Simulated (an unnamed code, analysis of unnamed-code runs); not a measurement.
# V_Ba (0) in a 64-atom cell of BaSnF6 (R-3), part 2 of 2

Aim: the structure, spin and electronic states of V_Ba in BaSnF6 (R-3) with charge 0. The model is a cell of 64 host atoms with 1 Ba taken out.

unnamed code; plane-wave PAW DFT, PBEsol; relaxation and single points of a defect supercell.

So far: The starting structure; Geometry, PBEsol.

## Step 3: Levels and charges at this geometry

Level of this step: plane-wave PAW DFT, PBEsol; single point of a neutral defect supercell on the structure relaxed with PBEsol (unnamed code).

This run also reports how far each state near the gap is spread, and the spin density at the nuclei.

q0_M2.point/input.yaml

```yaml
crystal:
  checkpoint: "../q0_M2.relax_smeared.run"
  host: checkpoint
basis:
  ecutwfc: 420
  xc_grid: 2
hamiltonian:
  xc: pbesol
kpoints:
  mp_grid: { grid: [1, 1, 1] }
magnetization:
  spin_polarized: true
  initial_magnetization: 2
  spin_locking: { lock_magnetization: hard }
scf:
  occupations: { method: fermi_dirac, width: 0.01 }
  max_iter: 60
output:
  forces: true
  eigenvalues: true
  charged_corrections:
    epsilon: [2.44, 2.44, 2.55]
    static_epsilon: [10.54, 10.54, 10.08]
    defect_position: [0.5, 0.5, 0.5]
  eigenstates: { localisation: true }
  populations: true
  efg: {}
  band_densities: [{ bands: [v1, v1] }, { bands: [c1, c1] }]
  write_density: true
  write_potential: true
  volumetric_format: npy
checkpoint:
  read: "../q0_M2.relax_smeared.run"
  write: "../q0_M2.point.run"
  compress: false
  write_wavefunctions: false
  write_every: 100000
```

Launch:

```bash
dft run input.yaml --threads 4 --pin off --max-ram 7536MiB --backend cpu --events-out ev --progress --plain --runs-dir out
```

Numbers of over 12 decimals in the logs are rounded to 6 here.

Log:

```text
[...]
crystal.checkpoint: the structure is that of <dir>, a `relax` run, at its step 7: its result, under pbesol at a charge of 0 e; 63 atoms read, 0 with a starting moment; crystal.structure_sha256 for this input is
Sn, Ba: output.efg is read without spin–orbit coupling, which moves field gradients at and beside such atoms by some per cent and up to a factor of two; PAW files take it under magnetization.noncollinear and magnetization.spin_orbit
[...]
Crystal: 63 atoms, lattice volume = 935.830 Å³
Basis set: ecut = 420 eV, 18341 PW (Γ), exchange–correlation on 144×144×144 points (8 copies of the dense FFT grid, shifted against one another)
Bands: 323, of which v1, the nominal top of the filled ones, is band 259 counted from 1 (258 counted from 0)
Symmetry: 1 space group operations
[...]
k-points: 1
[...]
Stability of the state it starts from, as read at its close in the collinear treatment: not read negative (Ritz values of 1 − χ₀K, real part plus size of imaginary part, from 1.0 to 1.0, by its mixing steps under no symmetry); [...]
Starting moments: Σ|m| = 2 μB on 63 of 63 sites; this step starts from the density that it was given
[...]
SCF iter   1: F=—  HF=-127106.517411 eV  |F-HF|=—  |Δ(HF+E_count)|=         —  Δρ=4.66e-7 (↑3.26e-7 ↓4.66e-7)  dr2=2.69e-9  dr2_m=3.04e-10  M=2.000 μB ∫|m|=2.175 μB  β_m=0.30  ethr=1.66e-12  ⟨swp⟩=3.0  Hψ=1588  notcnv=0
[...]
SCF iter   3: F=-127106.517411 eV  HF=-127106.517411 eV  |F-HF|=1.05e-9  |Δ(HF+E_count)|=  1.02e-10  Δρ=5.13e-7 (↑2.10e-7 ↓5.13e-7)  dr2=3.05e-9  dr2_m=4.67e-10  M=2.000 μB ∫|m|=2.175 μB  ethr=1.00e-12  ⟨swp⟩=6.0  Hψ=2987  notcnv=0
SCF 1 converged in 3 iterations: F = -127106.517411 eV  dr2 = 3.05e-9
[...]
WARN: The input density's exchange-correlation potential varies sharply where the density is thin. Do not read a vacuum level from v_tot or v_xc, or from such a field of the output density. [...]
SCF converged after 3 iterations
[...]
Magnetization: 2.0000 μB (260.0000 up, 258.0000 down)
Absolute magnetization: 2.1765 μB (∫|ρ↑−ρ↓|, with the PAW one-centre terms)
[...]
Per-site moments (μB) at R_I (Å): [(-0.000753627, 1.146028), (-0.00149058, 0.804395), (0.075437, 0.828523), [... 60 left out ...]
Free energy (F): -127106.517411 eV
[...]
Internal energy: -127106.511238 eV  (E = F + TS)
E sigma→0 (E₀):  -127106.514325 eV
Entropy (-TS):   -0.006173 eV (-0.098 meV/atom)
Fermi energy:    2.624041 (↑ 5.257701, ↓ 2.623944) eV
[...]
--- Forces (eV/Å), atoms counted from 1 ---
  atom   1  Ba     0.00003913     0.00063702     0.00007003
  atom   2  Sn    -0.00036992    -0.00011193    -0.00008579
  [... 3 atoms left out ...]
  atom   6  F     -0.00008866     0.00002894    -0.00034883
  [... 8 atoms left out ...]
  atom  15  F      0.00019291    -0.00047639    -0.00021665
  [... 5 atoms left out ...]
  atom  21  F      0.00008361    -0.00029683    -0.00011814
  [... 6 atoms left out ...]
  atom  28  F     -0.00000444    -0.00010132     0.00019556
  [... 9 atoms left out ...]
  atom  38  F      0.00023554     0.00016479     0.00013983
  [... 9 atoms left out ...]
  atom  48  F      0.00028731    -0.00056486    -0.00010746
  [... 2 atoms left out ...]
  atom  51  F      0.00012593    -0.00002359    -0.00041171
  [... 6 atoms left out ...]
  atom  58  F     -0.00013590     0.00013102     0.00024116
  atom  59  F      0.00030715    -0.00031890     0.00021458
  [... 3 atoms left out ...]
  atom  63  F     -0.00031439     0.00017210     0.00032280
  max |Σ_I F_I| component: 1.26e-5 eV/Å
--- PAW observables at the nuclei: V_zz in 10²¹ V/m², potentials from the cell's mean, atoms counted from 1 ---
  [... 10 lines on atoms farther from the defect left out ...]
  atom   6  F  V_zz =   +11.935076   η = 0.3684   by run symmetry: allowed
            electrostatic potential = -737.681711 V   contact ρ = 3110.611115 e/Å³   contact ρ_s (e/Å³): all electrons +0.006491, valence +0.102674
  [... 16 lines on atoms farther from the defect left out ...]
  atom  15  F  V_zz =   +10.561858   η = 0.1977   by run symmetry: allowed
[...]
atom  21  F  V_zz =   +10.568941   η = 0.1971   by run symmetry: allowed
[...]
atom  28  F  V_zz =   +10.569133   η = 0.1980   by run symmetry: allowed
[...]
atom  38  F  V_zz =   +10.557304   η = 0.1958   by run symmetry: allowed
[...]
atom  48  F  V_zz =   +10.559407   η = 0.1960   by run symmetry: allowed
[...]
atom  51  F  V_zz =   +10.564856   η = 0.1951   by run symmetry: allowed
[...]
atom  58  F  V_zz =   +11.933084   η = 0.3689   by run symmetry: allowed
[...]
atom  59  F  V_zz =   +11.939802   η = 0.3678   by run symmetry: allowed
[...]
atom  63  F  V_zz =   +11.934544   η = 0.3685   by run symmetry: allowed
[...]
--- Band table (eV) ---
[...]
--- Löwdin populations: 63 sites ---
  site symbol       q [e]    m [muB]
     0     Ba      8.1793    -0.0008
     1     Sn     11.9997    -0.0092
  [... 3 atoms left out ...]
     5      F      7.5138     0.0573
  [... 8 atoms left out ...]
    14      F      7.4914     0.0733
  [... 5 atoms left out ...]
    20      F      7.4915     0.0732
  [... 6 atoms left out ...]
    27      F      7.4915     0.0732
  [... 9 atoms left out ...]
    37      F      7.4913     0.0735
  [... 9 atoms left out ...]
    47      F      7.4913     0.0734
  [... 2 atoms left out ...]
    50      F      7.4914     0.0733
  [... 6 atoms left out ...]
    57      F      7.5137     0.0574
    58      F      7.5139     0.0572
  [... 3 atoms left out ...]
    62      F      7.5138     0.0573
  spilling = 0.005245 (of n_electrons = 518.000000)
--- Band densities, each state counted as filled ---
  window                                       electrons  max residual (eV)  cut levels
  bands: [v1, v1]                    1.000000 + 1.000000             5.0e-8           0
  bands: [c1, c1]                    1.000000 + 1.000000             3.0e-6           0
```

The job ended after 24 s (4 threads of Arm Neoverse V1, shared host; peak memory 1.9 GiB; 90 s of CPU time).

Reading the cycles: dr2 is the Hartree energy of the density residual (eV), the measure of convergence; HF is the Harris–Foulkes estimate of the energy, which meets the free energy F at convergence.

States next to the filling edge at the first k-point, on the run's own zero (eigenstates.tsv). The participation number counts the atoms that a state is spread over, of 63; bands count from 0.

```
spin  band  energy (eV)  occupation  participation  largest share on  share
down   252        2.473        1.00           33.5                F6   0.06
down   253        2.528        1.00           26.8               F21   0.06
down   254        2.540        1.00           25.4               F14   0.08
down   255        2.540        1.00           25.4               F43   0.08
down   256        2.592        0.96           16.1               F21   0.14
down   257        2.592        0.96           16.1               F51   0.12
down   258        2.648        0.08           31.7                F4   0.05
down   259        2.701        0.00           41.6               F48   0.03
down   260        7.975        0.00           51.4              Sn10   0.03
down   261        9.030        0.00           24.1              Sn34   0.10
down   262        9.030        0.00           24.1              Sn10   0.10
  up   254        2.421        1.00           26.7                F5   0.07
  up   255        2.421        1.00           26.7               F59   0.09
  up   256        2.461        1.00           24.8               F28   0.09
  up   257        2.461        1.00           24.8               F51   0.09
  up   258        2.472        1.00           35.9                F7   0.04
  up   259        2.559        1.00           46.5               F36   0.03
  up   260        7.957        0.00           51.3              Sn10   0.03
  up   261        9.010        0.00           24.0              Sn34   0.10
  up   262        9.010        0.00           24.0              Sn10   0.10
  up   263        9.019        0.00           23.0              Sn26   0.09
  up   264        9.019        0.00           23.0              Sn50   0.11
```

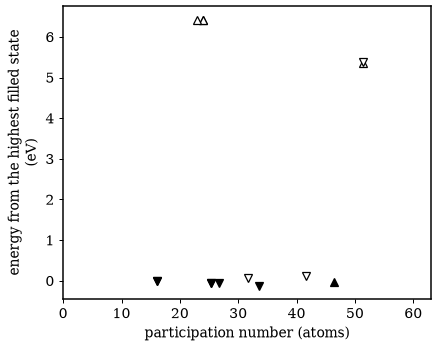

States next to the filling edge at the first k-point: energy against spread. Filled marks are occupied, open marks empty; triangles up and down are the spins.

Under PBEsol at the zone centre alone, the highest filled state is spin down, spread over 16 of 63 atoms, and the lowest empty one, 0.06 eV above it, is spin down, spread over 32 of 63 atoms.

Valence electrons by atom (Löwdin), nearest atoms first, with the excess over far atoms of the same element, which can also hold differences between inequivalent host sites (the log counts sites from 0):

```
atom  distance from the centre (Å)  electrons  excess
 F28                          2.90      7.491  -0.057
 F15                          2.90      7.491  -0.057
 F21                          2.91      7.491  -0.057
 F48                          2.91      7.491  -0.057
 F51                          2.91      7.491  -0.057
 F38                          2.91      7.491  -0.057
 F63                          3.08      7.514  -0.034
 F58                          3.08      7.514  -0.035
```

The largest moments in the atoms' spheres: F4 0.08, F62 0.08, F8 0.08, F60 0.08, F3 0.08, F61 0.08 μB.

Isotropic hyperfine couplings from the contact spin densities (Fermi contact term with core polarisation, no dipolar part), the largest:

```
atom  isotope  distance from the centre (Å)  contact spin density (e/Å³)  A (MHz)
Sn57    119Sn                          3.63                       -0.431     53.6
 Sn2    119Sn                          3.63                       -0.431     53.6
Sn10    119Sn                          4.45                       -0.266     33.0
Sn26    119Sn                          4.45                       -0.266     33.0
Sn42    119Sn                          4.46                       -0.266     33.0
Sn34    119Sn                          4.46                       -0.266     33.0
Sn18    119Sn                          4.45                       -0.266     33.0
Sn50    119Sn                          4.46                       -0.266     33.0
 F62      19F                          5.16                       0.0121      3.8
  F4      19F                          5.17                       0.0121      3.8
```

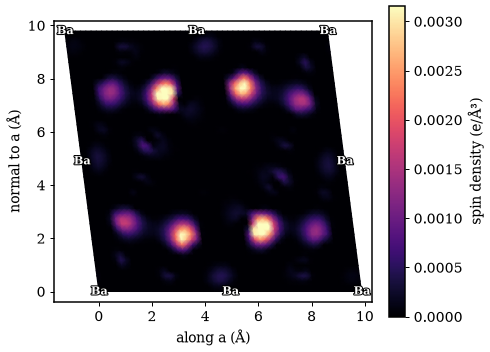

Spin density in the ac plane at fractional y = 0.500, through the centre, with atoms of Ba within 0.45 Å of it.

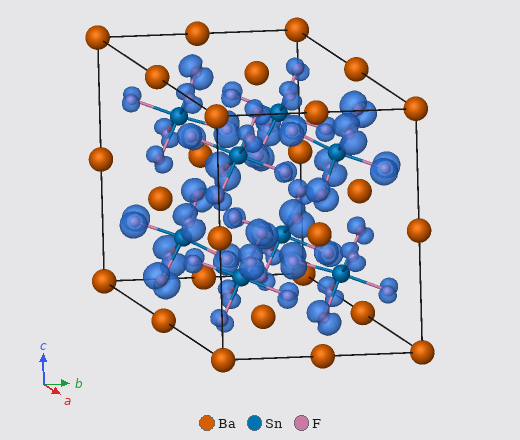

Surface of spin density = 0.014 e/Å³, which holds about 70 % of the integral of its size.

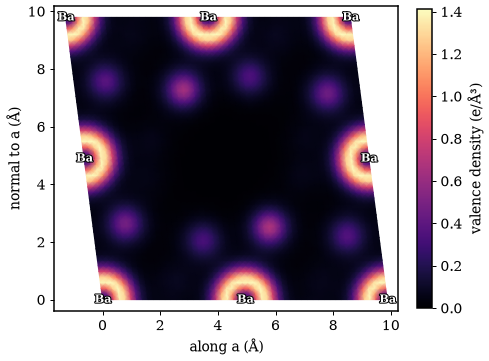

Valence density in the ac plane at fractional y = 0.500, through the centre, with atoms of Ba within 0.45 Å of it. It is the smooth field of the valence electrons, not physical close to the nuclei.

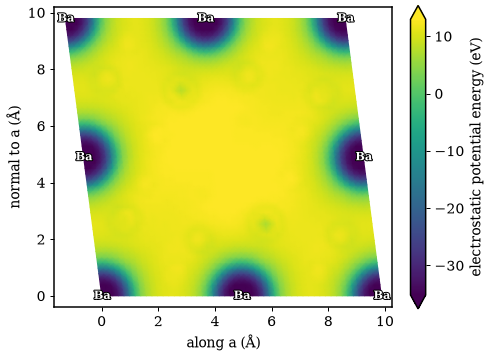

Electrostatic potential energy in the ac plane at fractional y = 0.500, through the centre, with atoms of Ba within 0.45 Å of it. With pseudopotentials it is smooth inside the atoms' cores, unlike the true potential.

## Step 4: What came out

```yaml
charge: 0
total_moment: 2.00 μB, locked in the input
energy_over_the_lowest_state_of_this_charge_uncorrected: 0.03 eV
energy_gained_in_the_first_finished_relaxation_of_this_state_as_set_up: 1.40 eV, from the randomly displaced start
largest_displacement_from_the_ideal_sites: 0.20 Å
atoms_nearest_to_the_centre: F 2.90, F 2.90, F 2.91, F 2.91, F 2.91, F 2.91 Å
highest_filled_state_at_the_first_k_point: spin down, spread over 16 of 63 atoms
lowest_empty_state_at_the_first_k_point: 0.06 eV above it, spin down, spread over 32 of 63 atoms
largest_moment_in_an_atom_s_sphere: 0.08 μB on F4; 5 others come within a tenth of that
```

In words: At charge 0 the cell relaxes by 1.40 eV from its start (a figure that depends in part on that start) in its first finished relaxation; after the last one (PBEsol) atoms stand up to 0.20 Å from the ideal sites; at the first k-point the highest filled state is spread over 16 of 63 atoms and the lowest empty one lies 0.06 eV above it. Another run of this charge, with another spin or start, lies 0.03 eV lower under PBEsol at the zone centre alone, a margin that sampling or further relaxation can turn. The energy fell by 1.402 eV from the randomly displaced start; against the sites as typed, F58 ends farthest off, by 0.20 Å, once the mean shift is taken out. Under PBEsol the spin or a carrier reads as spread out; as far as it is, those hyperfine couplings shrink as the cell grows and aren't those of a centre alone. What this leaves open: sampling at the zone centre alone can move energies of charged and open-shell states by tenths of an eV or more in cells of this size; PBEsol makes the gap too small and tends to spread out bound carriers; spin–orbit coupling, which can matter with heavy atoms, is left out.

[Logs are printed without paths, hosts, clocks, repeated set-up lines and the standing remarks that a program may print on its own settings, such as how far it seeks lower states.]

[Hosts, paths, dates, database ids (printed as entryN), source tags and the programs' standing remarks are cut or masked in the printed files.]

[A defect's name tells the site on which it was built; relaxed atoms can leave that site.]

[For some hosts the program warned that the k-mesh of the response run may be too coarse for force constants and the static dielectric constant; such warnings are not shown here.]
